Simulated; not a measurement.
# LuVO4 (I4_1/amd): V_O-H, q = +2, part 2 of 2

Wanted: the geometry of V_O-H at charge +2 in LuVO4 (I4_1/amd), and the states that it brings. We take a cell of 24 host atoms with 1 O taken out and 1 H put in.

Plane-wave PAW DFT, r2SCAN; relaxation and single points of a defect supercell at fixed charge in a uniform background.

So far: Starting point; Geometry, r2SCAN.

## (2) Geometry, r2SCAN (continued)

Level of this step: plane-wave PAW DFT, r2SCAN; relaxation of all atoms of a defect supercell at fixed charge in a uniform background; PAW set soft_1.

Step by step:

```tsv
step	energy less that of the first step (eV)	largest force component (eV/Å)
1	0.0000	3.1959
2	-0.4449	1.3062
3	-0.5454	0.5587
4	-0.6025	0.1504
5	-0.6061	0.0910
6	-0.6065	0.0532
7	-0.6073	0.0077
8	-0.6073	0.0076
```

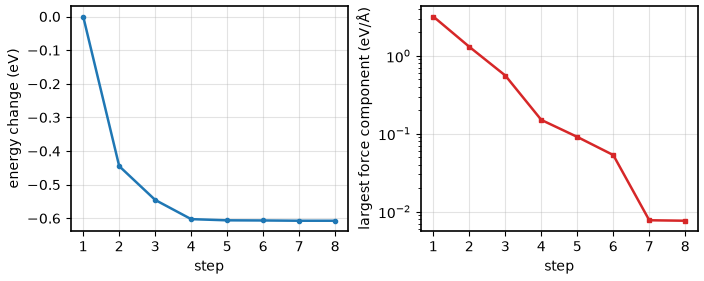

Energy and largest force along the relaxation.

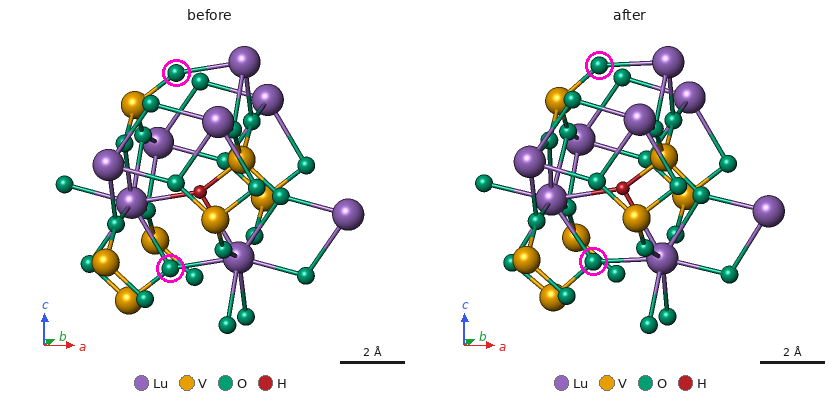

Before and after: the atoms that start within 5 Å of the centre. O21, which moves most, is ringed if it is among them.

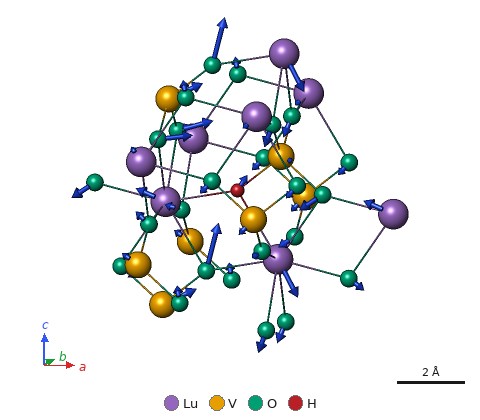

Displacements in the relaxation from the typed sites near the centre, exaggerated, the mean shift taken out; the longest in the cell stands for 0.15 Å.

The atoms that moved most (Å, from the sites as typed, ahead of the random displacement, the mean shift of all atoms taken out):

```tsv
atom	dx	dy	dz	length
O21	0.034	-0.002	0.148	0.152
O14	0.105	-0.002	0.034	0.110
Lu1	0.056	-0.009	-0.093	0.109
O12	0.093	0.027	0.014	0.098
V6	0.085	0.004	0.044	0.096
Lu4	-0.072	0.011	0.025	0.077
O9	-0.063	0.002	-0.045	0.077
O22	-0.019	0.001	-0.057	0.060
```

The relaxed structure:

```xyz
24
Lattice="7.0151 0.0000 0.0000 0.0000 7.0151 0.0000 0.0000 0.0000 6.2148" Properties=species:S:1:pos:R:3 pbc="T T T"
Lu    0.0623    3.4917    1.4667
Lu    3.4987    0.0005    4.6843
Lu   -0.0078   -0.0183   -0.0076
Lu    3.4413    3.5119    3.1385
V    -0.0170   -0.0151    3.0869
V     3.5990    3.5043    0.0495
V     0.0191    3.4932    4.6635
V     3.4848   -0.0015    1.5763
O     1.2540    3.5032    3.5324
O     4.8138    0.0105    0.5061
O    -0.0274    5.6764    1.9993
O     3.6066    2.2165    5.1447
O    -0.0150    1.3158    2.0087
O     3.6182    4.8098    5.1652
O     2.1836    0.0045    0.4649
O    -0.0095    4.7937    5.7054
O     3.4798    1.3154    2.6753
O     2.2394    3.4984    1.0714
O     5.6886   -0.0226    4.1775
O     1.2984   -0.0234    4.1779
O     4.8582    3.4991    1.2434
O    -0.0128    2.1906    5.6992
O     3.4764    5.6978    2.6584
H     5.7339    3.5062    3.6119
```

The largest force component ends at 0.0076 eV/Å, within the tolerance of 0.02 eV/Å. The energy fell by 0.61 eV, counted from the randomly displaced start.

Neighbours of the ideal centre at the end:

```tsv
atom	distance (Å)
H24	0.050
V7	1.721
Lu4	2.304
O21	2.477
Lu1	2.513
O9	2.565
O16	2.811
O22	2.819
```

Neighbours of the added atoms: H24: V7 1.67, Lu4 2.34, O21 2.53 Å.

## (3) Levels and charges at this geometry

The relaxed structure is kept and the sampling changed to a 2×2×2 shifted mesh. This run also reports how far each state near the gap is spread, and the spin density at the nuclei.

The sampling is now a 2×2×2 shifted mesh.

File qp2_M1.point/input.yaml:

```yaml
crystal:
  checkpoint: "../qp2_M1.relax.run"
  host: checkpoint
total_charge: 2
basis:
  ecutwfc: 500
  xc_grid: 2
hamiltonian:
  xc: r2scan
  pseudopotentials: { kind: paw, paw: { folder: soft_1 } }
kpoints:
  mp_grid: { grid: [2, 2, 2], shift: [0.5, 0.5, 0.5] }
magnetization:
  spin_polarized: true
  initial_magnetization: 1
  spin_locking: { lock_magnetization: hard }
scf:
  occupations: { method: fermi_dirac, width: 0.01 }
  max_iter: 100
output:
  forces: true
  eigenvalues: true
  charged_corrections:
    epsilon: [4.18, 4.18, 5.02]
    static_epsilon: [10.08, 10.08, 17.57]
    defect_position: [0.813122, 0.5, 0.574667]
  eigenstates: { localisation: true }
  populations: true
  efg: {}
checkpoint:
  read: "../qp2_M1.relax.run"
  write: "../qp2_M1.point.run"
  compress: false
  write_wavefunctions: false
  write_every: 100000
```

Launch:

```bash
> dft run input.yaml --threads 8 --pin off --max-ram 15073MiB --backend cpu --events-out ev --progress --plain --runs-dir out
```

Numbers of over 12 decimals in the logs are rounded to 6 here.

Output:

```text
[...]
crystal.checkpoint: the structure is that of <dir>, a `relax` run, at its step 8: its result, under r2scan at a charge of 2 e; 24 atoms read, 0 with a starting moment; crystal.structure_sha256 for this input is
Lu: projections on atomic orbitals take those of the free atom [Kr 4d10] 4f14 5s2 5p6 5d1 6s2, of charge +0.00 (hamiltonian.pseudopotentials.projection_atoms); the dataset's partial waves leave at most 4.6e-5 of an orbital's norm unspanned inside its sphere
Lu: output.efg is read without spin–orbit coupling, which moves field gradients at and beside such atoms by some per cent and up to a factor of two; PAW files take it under magnetization.noncollinear and magnetization.spin_orbit
[...]
Crystal: 24 atoms, lattice volume = 305.843 Å³
Basis set: ecut = 500 eV, 7771 PW (Γ), exchange–correlation on 108×108×96 points (8 copies of the dense FFT grid, shifted against one another)
Bands: 146, of which v1, the nominal top of the filled ones, is band 121 counted from 1 (120 counted from 0)
Symmetry: 1 space group operations
[...]
k-points: 4 of 8 (time reversal used)
[...]
Stability of the state it starts from, as read at its close in the collinear treatment: not read, because the mixer in use, unlike msr1, does not test its closes by its own steps (another_mixer); its run was given moments
Starting moments: Σ|m| = 1 μB on 24 of 24 sites; this step starts from the density that it was given
[...]
SCF iter  12: F=-79241.882957 eV  HF=-79241.882957 eV  |F-HF|=2.87e-8  |Δ(HF+E_count)|=   6.64e-8  Δρ=2.89e-6 (↑2.76e-6 ↓2.89e-6)  dr2=6.05e-8  dr2_τ=1.22e-9  dr2_m=4.37e-10  M=1.000 μB ∫|m|=1.498 μB  ethr=4.15e-11  ⟨swp⟩=4.8  Hψ=4273  notcnv=0
SCF 1 converged in 12 iterations: F = -79241.882957 eV  dr2 = 6.05e-8
[...]
this state was not tested for a lower state beside it, because the mixer in use, unlike msr1, does not test its closes by its own steps (another_mixer; see scf.mixing.algorithm and scf.lower_state_search)
SCF converged after 12 iterations
Magnetization: 1.0000 μB (121.0000 up, 120.0000 down)
Absolute magnetization: 1.5029 μB (∫|ρ↑−ρ↓|, with the PAW one-centre terms)
[...]
Per-site moments (μB) at R_I (Å): [(0.00540152, 0.912749), (0.00584691, 0.927259), (0.0042157, 0.924771), [... 21 left out ...]
Free energy (F): -79241.882957 eV
[...]
Internal energy: -79241.882945 eV  (E = F + TS)
E sigma→0 (E₀):  -79241.882951 eV
Entropy (-TS):   -0.000012 eV (-0.000 meV/atom)
Fermi energy:    7.220282 (↑ 8.772856, ↓ 7.220282) eV
[...]
--- Forces (eV/Å), atoms counted from 1 ---
  atom   1  Lu    -0.00552717     0.02820148    -0.00452089
  atom   2  Lu    -0.03294839     0.03719606    -0.00538089
  [... 1 atom left out ...]
  atom   4  Lu     0.03310473    -0.04545622    -0.01655626
  [... 2 atoms left out ...]
  atom   7  V      0.02207618     0.09342212     0.00041467
  [... 1 atom left out ...]
  atom   9  O     -0.02037360    -0.01792218    -0.01119787
  [... 2 atoms left out ...]
  atom  12  O     -0.00072343    -0.00740631     0.04141383
  [... 1 atom left out ...]
  atom  14  O     -0.03867847    -0.01569516    -0.03115164
  [... 1 atom left out ...]
  atom  16  O      0.00119864    -0.04366279    -0.03272300
  [... 4 atoms left out ...]
  atom  21  O     -0.02811453    -0.00797124     0.02188739
  atom  22  O      0.01140882    -0.04878201     0.01742274
  [... 1 atom left out ...]
  atom  24  H     -0.01051764    -0.01292181     0.00091505
  max |Σ_I F_I| component: 2.46e-3 eV/Å
--- PAW observables at the nuclei: V_zz in 10²¹ V/m², potentials from the cell's mean, atoms counted from 1 ---
  atom   1  Lu V_zz =   +19.843481   η = 0.0439   by run symmetry: allowed
            electrostatic potential = -13870.920207 V   contact ρ = 7981553.110502 e/Å³   contact ρ_s (e/Å³): all electrons -0.195175, valence -0.120476
  [... 4 lines on atoms farther from the defect left out ...]
  atom   4  Lu V_zz =   -16.861075   η = 0.9462   by run symmetry: allowed
[...]
atom   7  V  V_zz =    -6.673145   η = 0.9230   by run symmetry: allowed
[...]
atom   9  O  V_zz =    -4.178671   η = 0.8607   by run symmetry: allowed
[...]
atom  12  O  V_zz =    -1.443171   η = 0.4556   by run symmetry: allowed
[...]
atom  14  O  V_zz =    -1.537105   η = 0.3288   by run symmetry: allowed
[...]
atom  16  O  V_zz =    +2.681527   η = 0.9149   by run symmetry: allowed
[...]
atom  21  O  V_zz =    +1.527118   η = 0.4589   by run symmetry: allowed
[...]
atom  22  O  V_zz =    +2.643870   η = 0.9007   by run symmetry: allowed
[...]
atom  24  H  V_zz =    +1.016436   η = 0.2458   by run symmetry: allowed
[...]
F Makov-Payne    = n/a  (the rows are of the electrons' constant alone; dft place-levels tells what screens the charge)
[...]
--- Band table (eV; the first three rows and the last of 8) ---
[...]
[... further k-points left out ...]
--- Löwdin populations: 24 sites ---
  site symbol       q [e]    m [muB]
     0     Lu     23.7950    -0.0048
     1     Lu     23.7760    -0.0119
  [... 1 atom left out ...]
     3     Lu     23.7589    -0.0071
  [... 2 atoms left out ...]
     6      V     11.4740    -0.0072
  [... 1 atom left out ...]
     8      O      6.5450     0.0136
  [... 2 atoms left out ...]
    11      O      6.5809     0.0637
  [... 1 atom left out ...]
    13      O      6.5799     0.0703
  [... 1 atom left out ...]
    15      O      6.5310     0.0072
  [... 4 atoms left out ...]
    20      O      6.5883     0.0932
    21      O      6.5316     0.0071
  [... 1 atom left out ...]
    23      H      1.2373     0.0005
  spilling = 0.002445 (of n_electrons = 241.000000)
```

It took 29 s on 8 threads of Arm Neoverse V1, shared host; peak memory 2.4 GiB.

Reading the cycles: dr2 is the Hartree energy of the density residual (eV), the measure of convergence; HF is the Harris–Foulkes estimate of the energy, which meets the free energy F at convergence.

Under r2SCAN at a 2×2×2 shifted mesh the largest force component on this structure is 0.17 eV/Å, so it isn't at rest in these settings.

States next to the filling edge at the first k-point, on the run's own zero (eigenstates.tsv). The participation number counts the atoms that a state is spread over, of 24; bands count from 0.

```tsv
spin	band	energy (eV)	occupation	participation	largest share on	share
down	114	6.736	1.00	15.6	Lu2	0.10
down	115	6.833	1.00	14.9	O12	0.16
down	116	6.959	1.00	16.0	O14	0.10
down	117	7.006	1.00	11.8	O17	0.15
down	118	7.046	1.00	12.0	O15	0.13
down	119	7.109	1.00	12.6	O13	0.12
down	120	7.322	0.00	12.2	O17	0.13
down	121	10.604	0.00	2.5	V7	0.61
down	122	10.632	0.00	2.6	V7	0.60
down	123	11.159	0.00	7.9	V6	0.24
down	124	11.217	0.00	4.5	V6	0.43
up	115	6.703	1.00	16.6	O9	0.10
up	116	6.726	1.00	13.8	O21	0.14
up	117	6.764	1.00	16.1	O11	0.13
up	118	6.883	1.00	11.5	O15	0.15
up	119	6.898	1.00	14.0	O14	0.11
up	120	6.950	1.00	14.0	O23	0.10
up	121	10.606	0.00	2.5	V7	0.61
up	122	10.637	0.00	2.6	V7	0.61
up	123	11.177	0.00	7.4	V6	0.25
up	124	11.232	0.00	4.4	V6	0.43
up	125	11.373	0.00	5.1	V5	0.34
```

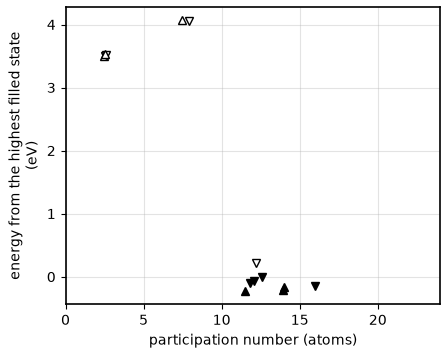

States next to the filling edge at the first k-point: energy against spread. Filled marks are occupied, open marks empty; triangles up and down are the spins.

Under r2SCAN at the first k-point of a 2×2×2 shifted mesh, the highest filled state is spin down, spread over 13 of 24 atoms, and the lowest empty one, 0.21 eV above it, is spin down, spread over 12 of 24 atoms.

Valence electrons by atom (Löwdin), nearest atoms first, with the excess over far atoms of the same element, which can also hold differences between inequivalent host sites (the log counts sites from 0):

```tsv
atom	distance from the centre (Å)	electrons	excess
H24	0.05	1.237	-
V7	1.72	11.474	0.078
Lu4	2.30	23.759	-0.013
O21	2.48	6.588	0.028
Lu1	2.51	23.795	0.023
O9	2.57	6.545	-0.015
O16	2.81	6.531	-0.029
O22	2.82	6.532	-0.028
```

The largest moments in the atoms' spheres: O10 0.13, O17 0.11, O20 0.10, O23 0.09, O19 0.09, O13 0.08 μB.

Contact couplings A = (2/3) μ0 ge μB gN μN ρs / (2S h), for each element's most abundant magnetic isotope:

```tsv
atom	isotope	distance from the centre (Å)	contact spin density (e/Å³)	A (MHz)
V8	51V	4.60	-0.128	-22.3
Lu2	175Lu	4.29	-0.288	-21.8
V5	51V	3.76	-0.107	-18.7
Lu3	175Lu	4.56	-0.240	-18.1
Lu4	175Lu	2.30	-0.203	-15.3
Lu1	175Lu	2.51	-0.195	-14.8
O10	17O	4.73	0.142	-12.7
O17	17O	3.25	0.125	-11.2
V6	51V	3.42	-0.0561	-9.8
O20	17O	4.40	0.108	-9.7
```

## (4) A series in k-mesh

qp2_M1.s0/input.yaml, as its differences from qp2_M1.point/input.yaml of step 3:

```diff
@@ -11,3 +11,3 @@
 kpoints:
-  mp_grid: { grid: [2, 2, 2], shift: [0.5, 0.5, 0.5] }
+  mp_grid: { grid: [1, 1, 1] }
 magnetization:
@@ -26,8 +26,5 @@
     defect_position: [0.813122, 0.5, 0.574667]
-  eigenstates: { localisation: true }
-  populations: true
-  efg: {}
 checkpoint:
   read: "../qp2_M1.relax.run"
-  write: "../qp2_M1.point.run"
+  write: "../qp2_M1.s0.run"
   compress: false
```

Single points on the same structure, on Arm Neoverse V1, shared host:

```tsv
setting	threads	energy less the last (eV)	largest force (eV/Å)	SCF cycles	time	peak memory (GiB)
1x1x1 Gamma	8	0.1955	0.560	16	7.2 s	0.80
1x1x1 zone corner	8	-0.1952	0.638	21	8.5 s	0.99
2x2x2 Gamma	8	-0.0043	0.227	17	27 s	2.5
2x2x2 shifted	8	0.0021	0.171	12	25 s	2.3
3x3x3 Gamma	8	0.0000	0.185	16	89 s	3.0
```

From the caveats of place-levels on the r2SCAN run of this state at a 2×2×2 shifted mesh, each cut to its opening words:

- charge +2 (1 μB): it parts from the run at its places by a charge that spreads by about 1.9 Å along one vector (1.1 Å or more is wide), by its potential at epsilon [4.18, 4.18, [...]
- charge +2 (1 μB): a band-filling correction moves a carrier to the host's band edge, which changes its energy by -0.012 eV
- charge +2 (1 μB): its alignment with the host at atomic sites is doubtful: the mean over the far sites moves by +0.0670 eV from their farther parts to their nearer, more than [...]
- charge +2 (1 μB): its displacements don't fall off away from the defect: farther atoms stand 0.032 Å off the host's places
- charge +2 (1 μB): flagged: stability check not made

## (5) Outcome

| Quantity | Value |
| --- | --- |
| charge | +2 |
| total moment | 1.00 μB, locked in the input |
| energy gained in the first finished relaxation of this state as set up | 0.61 eV, from the start as set up |
| largest displacement from the places given at the start | 0.15 Å |
| atoms nearest to the centre | H 0.05, V 1.72, Lu 2.30, O 2.48, Lu 2.51, O 2.57 Å |
| highest filled state at the first k-point | spin down, spread over 13 of 24 atoms |
| lowest empty state at the first k-point | 0.21 eV above it, spin down, spread over 12 of 24 atoms |
| largest moment in an atom's sphere | 0.13 μB on O10 |

What this shows: At charge +2 the cell relaxes by 0.61 eV from its start (a figure that depends in part on that start) in its first finished relaxation; after the last one (r2SCAN) atoms stand up to 0.15 Å from the places given at the start; at the first k-point the highest filled state is spread over 13 of 24 atoms and the lowest empty one lies 0.21 eV above it. place-levels (r2SCAN) holds charge +2 at 1 μB, and puts (+2/+1) at -0.01 eV (with band filling) above the valence top, with a gap of 3.34 eV. The energy fell by 0.607 eV from the randomly displaced start; against the sites as typed, O21 ends farthest off, by 0.15 Å, once the mean shift is taken out. Against a neutral run at the same places, place-levels reads the difference in charge as wide (1.89 Å where it is widest against the cell, wide from 1.08 Å); the carrier so read can be that of either run. Under r2SCAN at a 2×2×2 shifted mesh, the place-levels run that reads this state adds a band-filling term of -0.01 eV, which it does where it finds carriers beyond a band edge of the host. Under r2SCAN the spin or a carrier reads as spread out; as far as it is, those hyperfine couplings shrink as the cell grows and aren't those of a centre alone. Keep in mind: the images are only 6.2 Å apart; r2SCAN makes the gap too small and tends to spread out bound carriers; spin–orbit coupling, which can matter with heavy atoms, is left out; force components of up to 0.17 eV/Å remain in a run at the final settings.

[Logs are printed without paths, hosts, clocks, repeated set-up lines and the standing remarks that a program may print on its own settings, such as how far it seeks lower states.]

[Hosts, paths, dates, database ids (printed as entryN), source tags and the programs' standing remarks are cut or masked in the printed files.]

[A defect's name tells the site on which it was built; relaxed atoms can leave that site.]

[For some hosts the program warned that the k-mesh of the response run may be too coarse for force constants and the static dielectric constant; such warnings are not shown here.]
